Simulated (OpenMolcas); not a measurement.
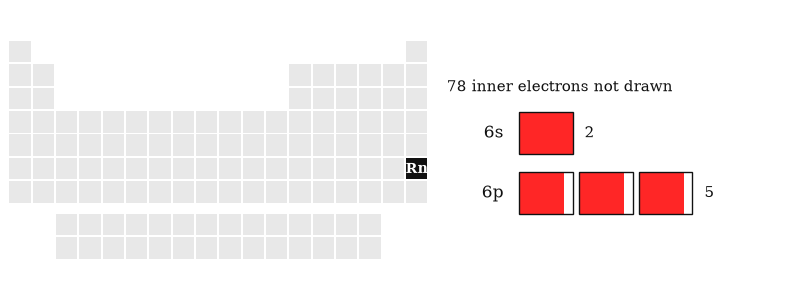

**Figure 1.** Left, the place of radon in the periodic table; right, the outer shells of the leading configuration of the lowest level: a box for each of the 2l + 1 orbitals, shaded by the share of the shell that is filled, with the electron count at the right.

# Rn⁺: multiconfigurational calculation

Rn⁺. Computed at this level: state-averaged CASSCF, active space 7 electrons in the shells 6s 6p, basis ANO-RCC-VTZP, X2C scalar Hamiltonian, spin-orbit coupling by RASSI with atomic mean-field integrals (OpenMolcas).

**Input**
```
&GATEWAY
Coord
1

Rn 0.0 0.0 0.0
Basis=ANO-RCC-VTZP
Group=XYZ
NoMove
AngMom=0.0 0.0 0.0
AMFI
RX2C
&SEWARD
&RASSCF
FileOrb=start.orb
Symmetry=2
Spin=2
nActEl=7 0 0
Inactive=20 19
Ras2=1 3
CIRoot=3 3 1
SDav=3
CIMx=300
Iter=120 100
PrWF=0.3
OrbListing=Nothing
MaxOrb=0
Atom
>>> COPY $Project.JobIph JOB001
&RASSCF
FileOrb=start.orb
Symmetry=1
Spin=2
nActEl=7 0 0
Inactive=20 19
Ras2=1 3
CIRoot=1 1 1
SDav=1
CIMx=300
Iter=120 100
PrWF=0.3
OrbListing=Nothing
MaxOrb=0
Atom
>>> COPY $Project.JobIph JOB002
&RASSI
NrOfJobIphs=2 3 1
1 2 3
1
IphNames
JOB001
JOB002
EJob
SpinOrbit
DIPRint=1.0
SOCoupling=1000.0
Subsets=2
MEES
Property=10
'ANGMOM' 1 'ANGMOM' 2 'ANGMOM' 3 'MLTPL  1' 1 'MLTPL  1' 2 'MLTPL  1' 3
'AMFI' 1 'AMFI' 2 'AMFI' 3 'MLTPL  2' 6
SOProperty=3
'ANGMOM' 1 'ANGMOM' 2 'ANGMOM' 3
```

The file start.orb holds starting orbitals from an earlier step. A driver script formed the levels outside the program, from RASSI's spin-orbit matrix and the active-space energies, averaged over the components of each term or state.

**Output (extracts)**
```
--- SEWARD ---
Basis set label: RN.ANO-RCC...8S7P5D3F2G.

      Electronic valence basis set:
      ------------------
      Associated Effective Charge  86.000000 au
      Associated Actual Charge     86.000000 au
      Nuclear Model: Point charge

      Shell  nPrim  nBasis  Cartesian Spherical Contaminant
         s      25       8        X
         p      22       7        X
         d      16       5                 X
         f      12       3                 X
         g       4       2                 X
RX2C
                  Relativistic X2C integrals
                  Atomic mean-field integrals
--- RASSCF ---
Wave function specifications:
      -----------------------------

      Number of closed shell electrons          78
      Number of electrons in active shells       7
      Max number of holes in RAS1 space          0
      Max nr of electrons in RAS3 space          0
      Number of inactive orbitals               39
      Number of active orbitals                  4
      Number of secondary orbitals              50
      Spin quantum number                      0.5
      State symmetry                             2
Orbital specifications:
      -----------------------

      Symmetry species                           1   2
                                                ag  au
      Frozen orbitals                            0   0
      Inactive orbitals                         20  19
      Active orbitals                            1   3
      RAS1 orbitals                              0   0
      RAS2 orbitals                              1   3
      RAS3 orbitals                              0   0
      Secondary orbitals                        30  20
      Deleted orbitals                           0   0
      Number of basis functions                 51  42
      Number of CSFs                             3
      Number of root(s) required                 3
      Iter CI   SX   CI       RASSCF       Energy    max ROT     max BLB   max BLB  Level Ln srch  Step   QN
          iter iter root      energy       change     param      element    value   shift minimum  type update
 Nr of preliminary CI iterations:   1
 ###############################################################################
 ###############################################################################
 ###                                                                         ###
 ###                                                                         ###
 ###    WARNING: Problems in orbital optimization.                           ###
 ###                                                                         ###
 ###                                                                         ###
 ###############################################################################
 ###############################################################################
  Warning: In symmetry  1, orbital p=  21 has diagonal density matrix element D(p,p) close to two. (2 - D(p,p))=  0.000000E+00
      Total energies have been shifted. Add               -23000.00 au
        ...
 ###############################################################################
 ###############################################################################
  Warning: In symmetry  1, orbital p=  21 has diagonal density matrix element D(p,p) close to two. (2 - D(p,p))=  4.440892E-16
        4   1    2    0  -562.37778063   -1.82E-11  -1.65E-08   21  23 1 -1.12E-07   0.50   0.00    SX    NO
      Convergence after  4 iterations
        5   1    2    0  -562.37778063   -1.82E-11  -1.65E-08   21  22 1 -6.56E-08   0.50   0.00    SX    NO
      Natural orbitals and occupation numbers for root  1
      sym 1:   2.000000
      sym 2:   1.000000   2.000000   2.000000
      Natural orbitals and occupation numbers for root  2
      sym 1:   2.000000
      sym 2:   2.000000   2.000000   1.000000
      Natural orbitals and occupation numbers for root  3
      sym 1:   2.000000
      sym 2:   2.000000   1.000000   2.000000
::    RASSCF root number  1 Total energy: -23562.37778063
::    RASSCF root number  2 Total energy: -23562.37778063
::    RASSCF root number  3 Total energy: -23562.37778063
--- RASSCF ---
Wave function specifications:
      -----------------------------

      Number of closed shell electrons          78
      Number of electrons in active shells       7
      Max number of holes in RAS1 space          0
      Max nr of electrons in RAS3 space          0
      Number of inactive orbitals               39
      Number of active orbitals                  4
      Number of secondary orbitals              50
      Spin quantum number                      0.5
      State symmetry                             1
Orbital specifications:
      -----------------------

      Symmetry species                           1   2
                                                ag  au
      Frozen orbitals                            0   0
      Inactive orbitals                         20  19
      Active orbitals                            1   3
      RAS1 orbitals                              0   0
      RAS2 orbitals                              1   3
      RAS3 orbitals                              0   0
      Secondary orbitals                        30  20
      Deleted orbitals                           0   0
      Number of basis functions                 51  42
      Number of CSFs                             1
      Number of root(s) required                 1
      Iter CI   SX   CI       RASSCF       Energy    max ROT     max BLB   max BLB  Level Ln srch  Step   QN
          iter iter root      energy       change     param      element    value   shift minimum  type update
 Nr of preliminary CI iterations:   1
 ###############################################################################
 ###############################################################################
 ###                                                                         ###
 ###                                                                         ###
 ###    WARNING: Problems in orbital optimization.                           ###
 ###                                                                         ###
 ###                                                                         ###
 ###############################################################################
 ###############################################################################
  Warning: In symmetry  2, orbital p=  20 has diagonal density matrix element D(p,p) close to two. (2 - D(p,p))=  0.000000E+00
  Warning: In symmetry  2, orbital p=  21 has diagonal density matrix element D(p,p) close to two. (2 - D(p,p))=  0.000000E+00
        ...
  Warning: In symmetry  2, orbital p=  20 has diagonal density matrix element D(p,p) close to two. (2 - D(p,p))=  0.000000E+00
  Warning: In symmetry  2, orbital p=  21 has diagonal density matrix element D(p,p) close to two. (2 - D(p,p))=  0.000000E+00
  Warning: In symmetry  2, orbital p=  22 has diagonal density matrix element D(p,p) close to two. (2 - D(p,p))=  0.000000E+00
        7   1    4    1  -561.74725477   -2.78E-09  -7.78E-06   20  26 2  1.01E-05   0.50   1.44    QN   YES
      Convergence after  7 iterations
        8   1    4    1  -561.74725477   -3.13E-10  -7.78E-06   21  22 1 -1.15E-06   0.50   1.44    QN   YES
      Natural orbitals and occupation numbers for root  1
      sym 1:   1.000000
      sym 2:   2.000000   2.000000   2.000000
::    RASSCF root number  1 Total energy: -23561.74725477
--- RASSI ---
SPIN-FREE ENERGIES:
  (Shifted by EMIN (a.u.) =     -23562.3777806315)

 SF State       Relative EMIN(au)   Rel lowest level(eV)    D:o, cm**(-1)      L_eff

     1             0.0000000000        0.0000000000              0.0000         1.0
     2             0.0000000000        0.0000000000              0.0000         1.0
     3             0.0000000000        0.0000000000              0.0000         1.0
     4             0.6305258577       17.1574826512         138384.4302         0.0
     Dipole printing threshold changed to   1.00000000E+00

++ Dipole transition strengths (spin-free states):
   -----------------------------------------------
     for osc. strength at least  1.00000000E+00

  ( Max oscillator strength is only   0.53918908740442284      )
--
Eigenvalues of complex Hamiltonian:
   -----------------------------------
  (Shifted by EMIN (a.u.) =     -23562.3777806315)

 SO State       Relative EMIN(au)   Rel lowest level(eV)    D:o, cm**(-1)     J-value

     1            -0.0410843521        0.0000000000              0.0000         1.2
     2            -0.0410843521        0.0000000000              0.0000         1.2
     3            -0.0410843521        0.0000000000              0.0000         1.2
     4            -0.0410843521        0.0000000000              0.0000         1.2
     5             0.0821687043        3.3538865235          27050.9191         0.4
     6             0.0821687043        3.3538865235          27050.9191         0.4
     7             0.6305258577       18.2754448257         147401.4032         0.4
     8             0.6305258577       18.2754448257         147401.4032         0.4
Weights of the five most important spin-orbit-free states for each spin-orbit state.

 SO State  Total energy (au)           Spin-free states, spin, and weights
 -------------------------------------------------------------------------------------------------------
    1        -0.041084       3 0.5  0.6587    1 0.5  0.2149    2 0.5  0.1263    4 0.5  0.0000
    2        -0.041084       3 0.5  0.6667    2 0.5  0.1667    1 0.5  0.1667    4 0.5  0.0000
    3        -0.041084       2 0.5  0.5000    1 0.5  0.5000    4 0.5  0.0000    3 0.5  0.0000
    4        -0.041084       2 0.5  0.5403    1 0.5  0.4518    3 0.5  0.0079    4 0.5  0.0000
    5         0.082169       1 0.5  0.3333    2 0.5  0.3333    3 0.5  0.3333    4 0.5  0.0000
    6         0.082169       1 0.5  0.3333    3 0.5  0.3333    2 0.5  0.3333    4 0.5  0.0000
    7         0.630526       4 0.5  1.0000    3 0.5  0.0000    2 0.5  0.0000    1 0.5  0.0000
    8         0.630526       4 0.5  1.0000    3 0.5  0.0000    2 0.5  0.0000    1 0.5  0.0000
 -------------------------------------------------------------------------------------------------------
```

**Spin-orbit levels, grouped by J and assigned**

| Configuration | Level | E (cm⁻¹) | LS purity (%) | Landé g |
| --- | --- | --- | --- | --- |
| 6s² 6p⁵ | ²P°₃/₂ | 0 | 100 | 1.334 |
| 6s² 6p⁵ | ²P°₁/₂ | 27,050 | 100 | 0.666 |
| 6s 6p⁶ | ²S₁/₂ | 147,400 | 100 | 2.002 |

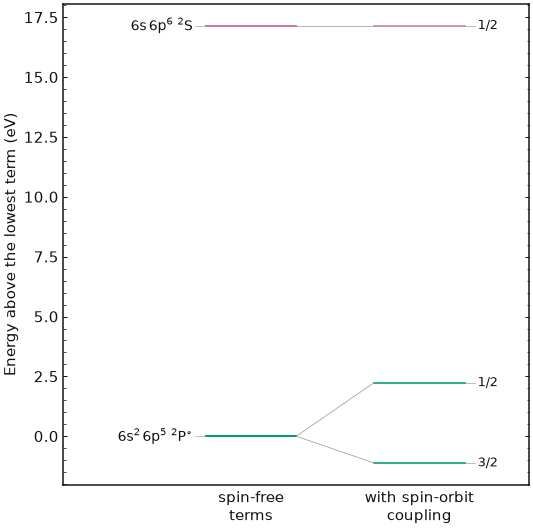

**Figure 2.** Terms of Rn⁺ without and with spin-orbit coupling; numbers at the right are J. 6s² 6p⁵ ²P° (at 0) splits over 3.35 eV into J = 3/2, 1/2 from the bottom up (inverted); 6s 6p⁶ ²S (at 17.2 eV) gives the one level J = 1/2. The ground level lies 1.12 eV below the lowest term.

**Key numbers**

- outcome: converged
- lowest level: 6s² 6p⁵ ²P°₃/₂
- first excited level: 6s² 6p⁵ ²P°₁/₂, 27,051 cm⁻¹
- energy of the lowest spin-free term: −23562.37778 hartree
- energy of the lowest spin-orbit level: −23562.41886 hartree
- largest spread among components of a term: 0.0 cm⁻¹
- hardware: 1 CPU thread, shared host
- wall time: 7.8 s

**Remarks**

Without dynamic correlation the gaps between configurations can be off by an electronvolt or more. Caveats: spin-orbit splittings of 6p ions too small.
